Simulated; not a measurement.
# MgH2 (Pbcn): H_i (6-fold void), q = +1, part 2 of 2

One charge state (+1) of a self-interstitial in MgH2 (Pbcn), run in a cell of 96 host atoms with 1 H put in.

Plane-wave PAW DFT, r2SCAN; relaxation and single points of a defect supercell at fixed charge in a uniform background.

So far. Step 2 (Geometry, r2SCAN): Among the atoms that came to bonding distance: H55–H97 0.76 Å (from 1.94).

**3. Single point**

Level of this step: plane-wave PAW DFT, r2SCAN; single point of a charged defect supercell on the structure relaxed with r2SCAN.

This run also reports how far each state near the gap is spread.

The input, qp1.point/input.yaml:

```yaml
crystal:
  checkpoint: "../qp1.relax.run"
  host: checkpoint
total_charge: 1
basis:
  ecutwfc: 500
  xc_grid: 2
hamiltonian:
  xc: r2scan
kpoints:
  mp_grid: { grid: [1, 1, 1] }
scf:
  occupations: { method: fixed }
  max_iter: 60
output:
  forces: true
  eigenvalues: true
  charged_corrections:
    epsilon: [4.21, 4.31, 4.31]
    static_epsilon: [11.71, 11.32, 11.39]
    defect_position: [0.0, 0.43716, 0.375]
  eigenstates: { localisation: true }
  populations: true
  band_densities: [{ bands: [v1, v1] }, { bands: [c1, c1] }]
  write_density: true
  write_potential: true
  volumetric_format: npy
checkpoint:
  read: "../qp1.relax.run"
  write: "../qp1.point.run"
  compress: false
  write_wavefunctions: false
  write_every: 100000
```

Command:

```
> dft run input.yaml --threads 4 --pin off --max-ram 6594MiB --backend cpu --events-out ev --progress --plain --runs-dir out
```

Numbers of over 12 decimals in the logs are rounded to 6 here.

The log of the run:

```text
[...]
crystal.checkpoint: the structure is that of <dir>, a `relax` run, at its step 12: its result, under r2scan at a charge of 1 e; 97 atoms read, 0 with a starting moment; crystal.structure_sha256 for this input is
[...]
Crystal: 97 atoms, lattice volume = 948.572 Å³
Basis set: ecut = 500 eV, 24133 PW (Γ), exchange–correlation on 144×160×144 points (8 copies of the dense FFT grid, shifted against one another)
Bands: 289, of which v1, the nominal top of the filled ones, is band 192 counted from 1 (191 counted from 0)
Symmetry: 1 space group operations
[...]
k-points: 1
[...]
SCF iter   1: F=—  HF=-62708.853380 eV  |F-HF|=—  |Δ(HF+E_count)|=         —  Δρ=7.06e-7  dr2=4.71e-9  dr2_τ=1.11e-10  ethr=3.89e-12  ⟨swp⟩=3.0  Hψ=671  notcnv=0
[...]
SCF iter   2: F=-62708.853380 eV  HF=-62708.853380 eV  |F-HF|=1.86e-9  |Δ(HF+E_count)|=   3.03e-9  Δρ=4.42e-7  dr2=1.95e-9  dr2_τ=4.09e-11  ethr=1.23e-12  ⟨swp⟩=6.0  Hψ=996  notcnv=0
SCF 1 converged in 2 iterations: F = -62708.853380 eV  dr2 = 1.95e-9
[...]
SCF converged after 2 iterations
Free energy (F): -62708.853380 eV
[...]
Internal energy: -62708.853380 eV  (E = F + TS)
E sigma→0 (E₀):  -62708.853380 eV
Fermi energy:    1.975546 eV
[...]
--- Forces (eV/Å), atoms counted from 1 ---
  atom   1  Mg    -0.00026640    -0.00096550    -0.00277733
  atom   2  Mg     0.00229999    -0.00501082     0.00192552
  [... 3 atoms left out ...]
  atom   6  H      0.00345142     0.00287810     0.00402024
  [... 13 atoms left out ...]
  atom  20  H     -0.00259154    -0.00277416     0.00124636
  [... 7 atoms left out ...]
  atom  28  Mg     0.00025820     0.00611022    -0.00148500
  [... 7 atoms left out ...]
  atom  36  H      0.00169348    -0.00179209     0.00215809
  [... 12 atoms left out ...]
  atom  49  Mg     0.00383834    -0.00591412     0.00025979
  [... 3 atoms left out ...]
  atom  53  H     -0.00310458    -0.00020885     0.00024604
  [... 1 atom left out ...]
  atom  55  H     -0.00474153     0.00156710    -0.00223062
  [... 25 atoms left out ...]
  atom  81  H     -0.00193592    -0.00156648     0.00010367
  [... 15 atoms left out ...]
  atom  97  H     -0.00690004    -0.00350553     0.00295196
  max |Σ_I F_I| component: 2.12e-3 eV/Å
[...]
F Makov-Payne    = n/a  (the rows are of the electrons' constant alone; dft place-levels tells what screens the charge)
[...]
--- Band table (eV) ---
[...]
--- Löwdin populations: 97 sites ---
  site symbol       q [e]
     0     Mg      8.5123
     1     Mg      8.5108
  [... 3 atoms left out ...]
     5      H      1.6996
  [... 13 atoms left out ...]
    19      H      1.6998
  [... 7 atoms left out ...]
    27     Mg      8.5137
  [... 7 atoms left out ...]
    35      H      1.7059
  [... 12 atoms left out ...]
    48     Mg      8.5165
  [... 3 atoms left out ...]
    52      H      1.7027
  [... 1 atom left out ...]
    54      H      0.9910
  [... 25 atoms left out ...]
    80      H      1.7037
  [... 15 atoms left out ...]
    96      H      1.0220
  spilling = 0.005559 (of n_electrons = 384.000000)
--- Band densities, each state counted as filled ---
  window                                       electrons  max residual (eV)  cut levels
  bands: [v1, v1]                               2.000000             3.3e-9           0
  bands: [c1, c1]                               2.000000             2.3e-5           0
```

The job ended after 7.6 s (4 threads of Arm Neoverse V2, shared host; peak memory 1.4 GiB; 28 s of CPU time).

From eigenstates.tsv, first k-point; energies on the run's zero. The participation number counts the atoms that a state is spread over, of 97; bands count from 0.

```
spin  band  energy (eV)  occupation  participation  largest share on  share
both   186        1.557        2.00           30.3               H91   0.11
both   187        1.573        2.00           43.0               H24   0.05
both   188        1.611        2.00           36.1               H80   0.05
both   189        1.625        2.00           36.0               H83   0.05
both   190        1.726        2.00           55.6               H19   0.04
both   191        1.976        2.00           63.5               H58   0.03
both   192        6.247        0.00           58.6               H55   0.06
both   193        6.468        0.00           69.2               H55   0.03
both   194        6.511        0.00           77.5               H68   0.02
both   195        6.750        0.00           62.1               H55   0.04
both   196        6.862        0.00           79.1               H44   0.02
```

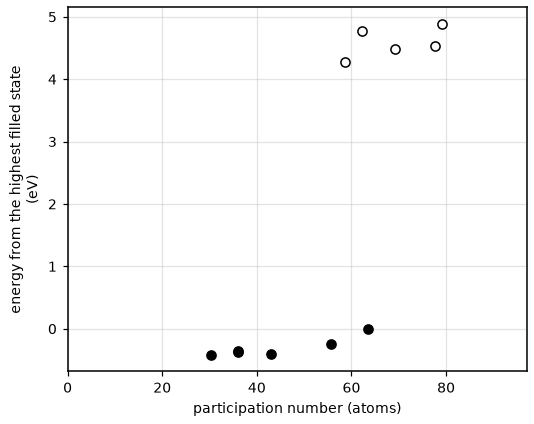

States next to the filling edge at the first k-point: energy against spread. Filled marks are occupied, open marks empty.

Under r2SCAN at the zone centre alone, the highest filled state is spread over 64 of 97 atoms, and the lowest empty one, 4.27 eV above it, is spread over 59 of 97 atoms.

Valence electrons by atom (Löwdin), nearest atoms first, with the excess over far atoms of the same element, which can also hold differences between inequivalent host sites (the log counts sites from 0):

```
atom  distance from the centre (Å)  electrons  excess
 H97                          1.53      1.022  -0.684
  H6                          1.81      1.700  -0.006
 H36                          1.94      1.706   0.000
 H81                          1.96      1.704  -0.002
 H20                          2.02      1.700  -0.006
 H53                          2.06      1.703  -0.003
 Mg1                          2.26      8.512  -0.001
 H55                          2.28      0.991  -0.715
```

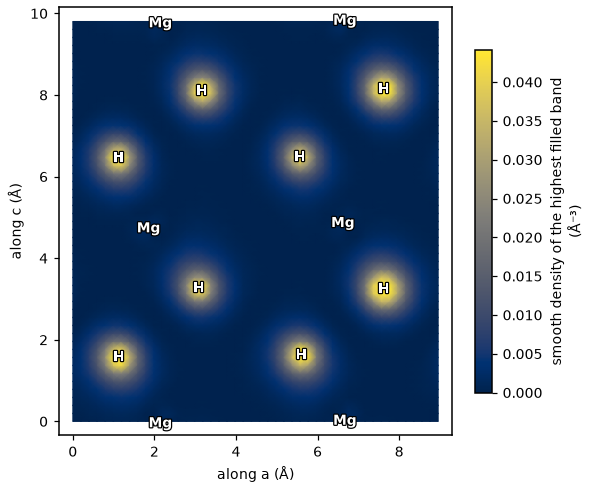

Smooth density of the highest filled band in the ac plane at fractional y = 0.437, through the centre, with atoms of Mg and H within 0.45 Å of it.

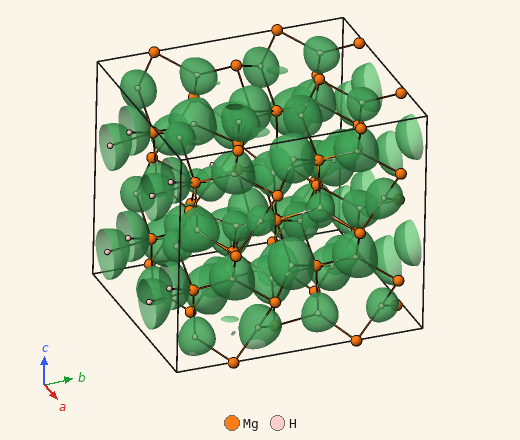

Surface of smooth density of the highest filled band = 0.003 Å⁻³, which holds about 70 % of the integral of its size.

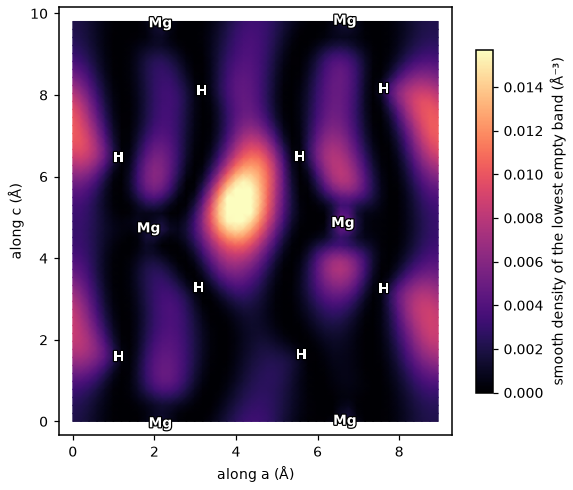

Smooth density of the lowest empty band in the ac plane at fractional y = 0.437, through the centre, with atoms of Mg and H within 0.45 Å of it.

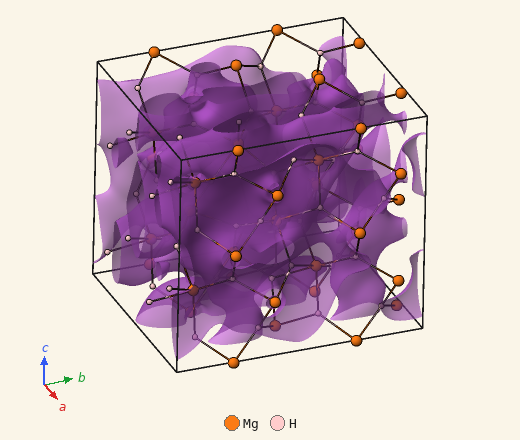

Surface of smooth density of the lowest empty band = 0.0024 Å⁻³, which holds about 70 % of the integral of its size.

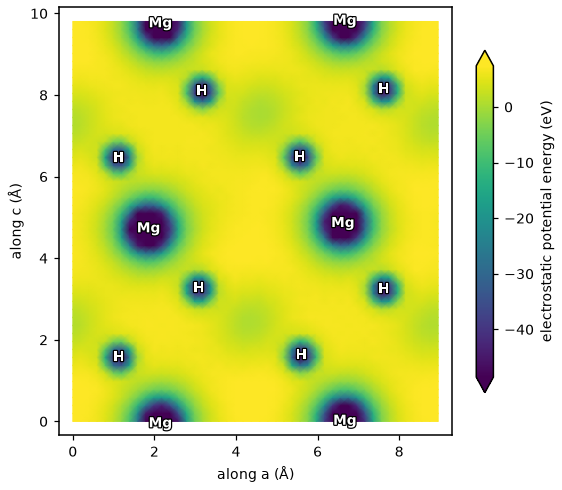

Electrostatic potential energy in the ac plane at fractional y = 0.437, through the centre, with atoms of Mg and H within 0.45 Å of it. With pseudopotentials it is smooth inside the atoms' cores, unlike the true potential.

**4. Summary of results**

* charge: +1
* total moment: none, the run has no spin polarisation
* energy gained in the first finished relaxation of this state as set up: 3.51 eV, from the start as set up
* largest displacement from the places given at the start: 1.53 Å
* neighbours of H97: H 0.76, Mg 2.16, H 2.21, Mg 2.33, Mg 2.36, H 2.42 Å
* highest filled state at the first k-point: spread over 64 of 97 atoms
* lowest empty state at the first k-point: 4.27 eV above it, spread over 59 of 97 atoms

In words: At charge +1 the cell relaxes by 3.51 eV from its start (a figure that depends in part on that start) in its first finished relaxation; after the last one (r2SCAN) atoms stand up to 1.53 Å from the places given at the start; at the first k-point the highest filled state is spread over 64 of 97 atoms and the lowest empty one lies 4.27 eV above it. The energy fell by 3.509 eV from the randomly displaced start; against the sites as typed, H97 ends farthest off, by 1.53 Å, once the mean shift is taken out. H97 ends 1.53 Å from where it was put, so the defect's name tells the start alone. Keep in mind: sampling at the zone centre alone can move energies of charged and open-shell states by tenths of an eV or more in cells of this size; the images are only 9.0 Å apart; r2SCAN makes the gap too small and tends to spread out bound carriers.

[Logs are printed without paths, hosts, clocks, repeated set-up lines and the standing remarks that a program may print on its own settings, such as how far it seeks lower states.]

[Hosts, paths, dates, database ids (printed as entryN), source tags and the programs' standing remarks are cut or masked in the printed files.]

[A defect's name tells the site on which it was built; relaxed atoms can leave that site.]

[For some hosts the program warned that the k-mesh of the response run may be too coarse for force constants and the static dielectric constant; such warnings are not shown here.]
